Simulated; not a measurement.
## Single-point calculation, with input and output: SnGe2

The run: single-point calculation of SnGe2 (P-3m1, 3 atoms in the cell). Method and program: DFT, PBE, dispersion d3bj, plane waves, PAW, no spin polarisation.

The structure was made by a generator, so it may or may not be a known phase. Figures and captions count atoms from 1; the log counts them from 0 in places.

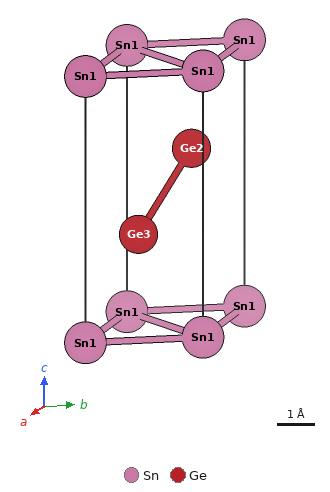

The input geometry (ball-and-stick view of the cell of the calculation, seen slightly off an axis; atoms are numbered from 1 in the order of the input).

Input file:
```yaml
crystal:
  lattice:
    - [3.239475987, 0.0, 0.0]
    - [-1.6197379935, 2.8054684997, 0.0]
    - [0.0, 0.0, 7.5376729871]
  atoms:
    - { symbol: Sn, position: [0.0, 0.0, 0.0] }
    - { symbol: Ge, position: [0.3333333333, 0.6666666667, 0.6387129914] }
    - { symbol: Ge, position: [0.6666666667, 0.3333333333, 0.3612870086] }
kpoints:
  mp_grid: { grid: [18, 18, 6] }
hamiltonian:
  xc: pbe
  dispersion: d3bj
scf:
  occupations: { method: gaussian, width: 0.1 }
output:
  forces: true
  eigenvalues: true
  stress: true
accuracy: high
```

Run on 1 thread of Intel Xeon @ 2.50GHz (Skylake/Cascade Lake), 189 GiB of memory available, shared host.

Launch command:
```bash
dft run input.yaml --threads 1 --pin off --max-ram 2560MiB --backend cpu --events-out ev --progress --plain --runs-dir out
```

What the program printed:
```
Engine: dft, x86_64-unknown-linux-gnu
Pseudopotentials: kind: paw
Pseudopotential: Sn, paw, valence charge 14, recommended cutoff 420 eV (normal), Sn.paw
Pseudopotential: Ge, paw, valence charge 14, recommended cutoff 420 eV (normal), Ge.paw
Functional definition: PBE
  parameter kappa = 0.804
  parameter beta = 0.06672455060314922
  exchange = pbe_x(kappa = kappa, mu = beta*pi^2/3)
  correlation = pbe_c(beta = beta)
Crystal: 3 atoms, lattice volume = 68.504 Å³
Basis set: ecut = 420 eV, 1369 PW (Γ), exchange–correlation on 50×50×120 points (8 copies of the dense FFT grid, shifted against one another)
Bands: 26, of which v1, the nominal top of the filled ones, is band 21 counted from 1 (20 counted from 0)
Symmetry: 12 space group operations
Space group: P-3m1 (ITA 164), of the structure as read, at distance tolerance 4.1e-5 Å
k-points: 202 of 1944
Non-local potential: Sn, projectors of the file, l = 0: 2, l = 1: 2, l = 2: 2, l = 3: 2
Non-local potential: Ge, projectors of the file, l = 0: 2, l = 1: 2, l = 2: 3, l = 3: 1
PAW form: soft (Blöchl's): semilocal exchange-correlation on the pseudo side does not see the compensation charge
PAW one-centre angular grid: Sn, 590 points (default); XC on 64 Gauss nodes
PAW one-centre angular grid: Ge, 590 points (default); XC on 64 Gauss nodes
Initial density: superposition of atomic densities (neutral atoms: chi_scale 0, normalization atom), corrected by the library's trained network
Initial wavefunctions: pseudopotential atomic-orbital guess
Functional: x = pbe(κ = 0.804, μ = 0.2195149727645171), c = pbe(β = 0.06672455060314922)
SCF iter   1: F=—  HF=-14614.422148 eV  |F-HF|=—  |Δ(HF+E_count)|=         —  Δρ=1.60e-3  dr2=7.32e-3  ethr=1.77e-3  ⟨swp⟩=5.8  Hψ=22245  notcnv=0
preconditioner: auto → Kerker (q_TF=auto, 2.515 Å⁻¹)  [metal: Δε(μ)=0.050 eV  Ē_g=21.302 eV  σ=0.100 eV  W_gap=0.27  n_scr=24 (ndim 8)  ℏωp=29.1 eV  f_vac=0.000  D(μ)=1.31/eV (n_scr^D=4)]
SCF iter   2: F=—  HF=-14614.420381 eV  |F-HF|=—  |Δ(HF+E_count)|=   1.77e-3  Δρ=1.13e-3  dr2=3.09e-3  ethr=1.74e-5  ⟨swp⟩=2.0  Hψ=8043  notcnv=0
SCF iter   3: F=—  HF=-14614.420163 eV  |F-HF|=—  |Δ(HF+E_count)|=   2.18e-4  Δρ=5.17e-4  dr2=3.91e-4  ethr=7.36e-6  ⟨swp⟩=2.5  Hψ=9270  notcnv=0
SCF iter   4: F=—  HF=-14614.420008 eV  |F-HF|=—  |Δ(HF+E_count)|=   1.55e-4  Δρ=2.45e-4  dr2=3.86e-5  ethr=9.31e-7  ⟨swp⟩=2.0  Hψ=8957  notcnv=0
SCF iter   5: F=—  HF=-14614.420007 eV  |F-HF|=—  |Δ(HF+E_count)|=   8.37e-7  Δρ=1.23e-4  dr2=9.71e-6  ethr=9.20e-8  ⟨swp⟩=2.0  Hψ=6685  notcnv=0
SCF iter   6: F=—  HF=-14614.420007 eV  |F-HF|=—  |Δ(HF+E_count)|=   3.07e-7  Δρ=5.38e-5  dr2=1.06e-6  ethr=2.31e-8  ⟨swp⟩=2.0  Hψ=9333  notcnv=0
iter 7 met the thresholds in force, and the SCF goes on for the forces or the stress (scf.convergence.dr2_threshold)
SCF iter   7: F=-14614.420006 eV  HF=-14614.420006 eV  |F-HF|=8.28e-8  |Δ(HF+E_count)|=   8.33e-7  Δρ=1.29e-5  dr2=7.56e-8  ethr=2.38e-10  ⟨swp⟩=5.7  Hψ=23484  notcnv=0
SCF iter   8: F=—  HF=-14614.420006 eV  |F-HF|=—  |Δ(HF+E_count)|=   3.59e-8  Δρ=2.99e-6  dr2=4.01e-9  ethr=1.80e-10  ⟨swp⟩=2.3  Hψ=8438  notcnv=0
SCF iter   9: F=—  HF=-14614.420006 eV  |F-HF|=—  |Δ(HF+E_count)|=   2.87e-9  Δρ=1.94e-7  dr2=4.39e-11  ethr=9.55e-12  ⟨swp⟩=2.0  Hψ=9326  notcnv=0
SCF iter  10: F=-14614.420006 eV  HF=-14614.420006 eV  |F-HF|=3.64e-12  |Δ(HF+E_count)|=  7.28e-12  Δρ=5.33e-8  dr2=3.95e-12  ethr=1.00e-12  ⟨swp⟩=4.3  Hψ=15856  notcnv=0
WARN: dispersion: an atom stands within reach of a switch of its C6 between two reference coordination numbers of its element: through that C6 alone, e_disp changes by 0.025 eV or more while the distances to its neighbours run over a stretch of 0.05 Å that contains this geometry (sites counted from 0 in the run's list of atoms or, in a supercell that it derives, in that cell's: here a list of 3) — site 1 (Ge): coordination number 3.871 (about 3.33 to 4.41 with every neighbour 0.05 Å farther or nearer), switch near 3.408 between the references 3.897 (weight 0.97) and 2.919 (weight 0.03), e_disp changing by some 0.05 eV; site 2 (Ge): coordination number 3.871 (about 3.33 to 4.41 with every neighbour 0.05 Å farther or nearer), switch near 3.408 between the references 3.897 (weight 0.97) and 2.919 (weight 0.03), e_disp changing by some 0.05 eV; some 0.10 eV in sum. This is how the published method behaves, and the energy and the forces stay consistent. Where you compare this geometry's total energy with another's, compare their components.e_disp too, and, where the geometries are yours to choose, keep both on one side of the switch, which a site's coordination number tells: a relaxation that ends in reach of it can search the other side under relax.adjacent_minimum: search, except where no move that the cell, the constraints and the symmetry allow carries the atom there
SCF 1 converged in 10 iterations: F = -14614.420006 eV  dr2 = 3.95e-12
  greatest PAW one-centre occupation: 0.998 electrons in one spin orbital (limit 2), on the Ge atom at site 2 (counted from 0), in its partial waves of l = 2
```

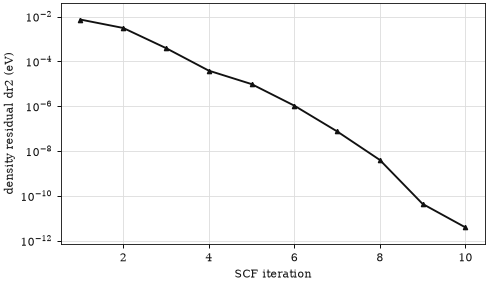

Convergence of the self-consistent field: density residual dr2 against the SCF iteration. The residual falls at every step.

```
SCF converged after 10 iterations
Free energy (F): -14614.420006 eV
Harris-Foulkes:  -14614.420006 eV  (|F-HF|=3.64e-12)
Internal energy: -14614.413146 eV  (E = F + TS)
E sigma→0 (E₀):  -14614.416576 eV
Entropy (-TS):   -0.006860 eV (-2.287 meV/atom)
Fermi energy:    10.229235 eV
--- Per-component energies (eV) ---
  E_band       = -338.510273
  E_kinetic    = 404.909046
  E_local      = -5384.571895  (includes V_loc(G=0)·N_el)
  E_nonlocal   = 796.511529
  E_hartree    = 2516.132770
  E_xc         = -533.518062
  E_vxc        = -224.483310  (∫ρ·V_xc dr)
  E_paw        = -8166.053928  (= ΣΔE_a)
  E_vpaw       = -963.141730  (= ΣTr[D̂ρ^β])
  E_aug_tail   = 0.000579  (compensation charges beyond the density's cutoff)
  E_ewald      = -4246.793323
  E_disp       = -1.029862  (pairwise vdW)
  E_smearing   = -0.006860  (= −TS)
  E_closure    = 0.000000  (closes the sum)
  Σ components = -14614.420006   (vs F -14614.420006, Δ=0.00e0)
--- Forces (eV/Å), atoms counted from 1 ---
  atom   1  Sn    -0.00000000    -0.00000000     0.00000000
  atom   2  Ge     0.00000000     0.00000000     0.05341071
  atom   3  Ge     0.00000000    -0.00000000    -0.05341071
  max |Σ_I F_I| component: 9.25e-18 eV/Å
--- Stress (GPa, compression-positive) ---
       -1.717880       0.000000      -0.000000
        0.000000      -1.717880      -0.000000
       -0.000000      -0.000000      -1.511248
  P = ⅓ Tr σ = -1.6490 GPa (-16.490 kbar)
--- Band table (eV; the first three rows and the last of 202) ---
  k-point 0: bands = ["-14.4754", "-14.4754", "-14.4603", "-14.4603", "-14.4469", "-14.4140", "-14.4140", "-14.4095", "-14.3680", "-14.3680", "-11.3874", "-11.3556", "-11.3556", "-11.2391", "-11.2391", "-1.9822", "0.5882", "1.4251", "9.1507", "9.5267", "14.9626", "14.9626", "16.3866", "16.3866", "18.4873", "18.4921"]
  k-point 1: bands = ["-14.4754", "-14.4754", "-14.4603", "-14.4603", "-14.4469", "-14.4140", "-14.4140", "-14.4094", "-14.3680", "-14.3680", "-11.3874", "-11.3556", "-11.3556", "-11.2391", "-11.2391", "-1.9331", "0.1555", "1.9982", "7.7174", "11.1005", "14.9547", "14.9547", "16.4325", "16.4325", "18.1245", "18.3970"]
  k-point 2: bands = ["-14.4753", "-14.4753", "-14.4603", "-14.4603", "-14.4470", "-14.4140", "-14.4140", "-14.4093", "-14.3681", "-14.3681", "-11.3874", "-11.3556", "-11.3556", "-11.2391", "-11.2391", "-1.8118", "-0.3501", "2.8947", "6.3479", "12.9126", "14.9394", "14.9394", "16.5332", "16.5332", "16.8925", "18.2062"]
  k-point 201: bands = ["-14.4808", "-14.4565", "-14.4565", "-14.4407", "-14.4240", "-14.4240", "-14.4151", "-14.3765", "-14.3765", "-14.3697", "-11.3116", "-11.3116", "-11.2652", "-11.2652", "-11.2503", "3.3152", "3.3152", "5.1990", "6.6879", "6.9908", "6.9908", "10.2561", "10.2561", "11.0824", "12.3243", "12.4517"]
```

Key numbers:

| quantity | value |
| --- | --- |
| outcome | converged |
| space group (tolerance 0.01 Å) | P-3m1 (164) |
| electrons treated | 42 |
| free energy | −14614.4200 eV |
| Fermi energy | 10.229 eV |
| gap on the k-point mesh | none (metallic) |
| pressure | −1.65 GPa |
| largest force (length of the vector) | 0.053 eV/Å |
| wall time | 55 s |
| peak memory | 0.57 GiB |

Settings chosen away from the usual ones: hamiltonian.dispersion set to d3bj; accuracy set to high; basis.ecutwfc removed.
